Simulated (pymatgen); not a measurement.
# ScAl₃ in two crystal structures

ScAl₃ is shown here in two structures: cubic Pm3̄m with a = 4.088 Å, and tetragonal I4/mmm with a = 4.026 Å and c = 8.846 Å; both cells were computed by DFT. Both patterns are computed, not measured: kinematic X-ray intensities for Cu Kα radiation (1.5418 Å) from 0° to 115°, with the atoms at rest and neutral spherical atoms. Lines under 1 % of the strongest are left out.

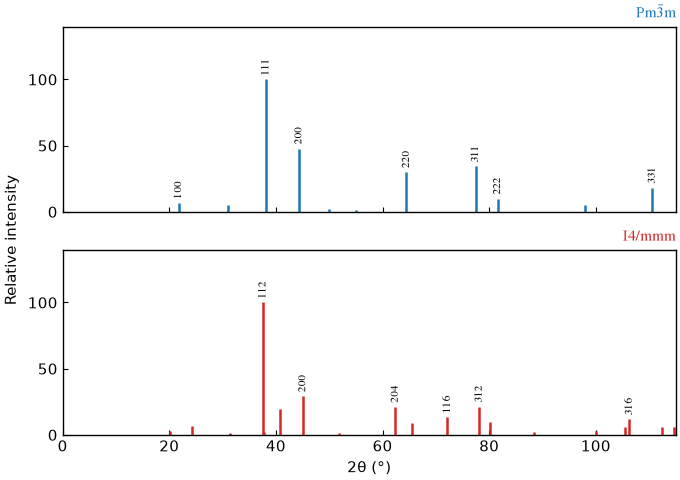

A line at 44.32° (48 %) points to Pm3̄m: I4/mmm has none within 0.6° of it. The Pm3̄m form takes 17.1 Å³ an atom, the I4/mmm form 17.9 Å³. The simulation doesn't tell which of the two is stable.

Run times and hardware (pymatgen, X-ray powder pattern, ScAl3): 2 runs, 1.3 s each, on 1 thread of Arm Neoverse V2, shared host.
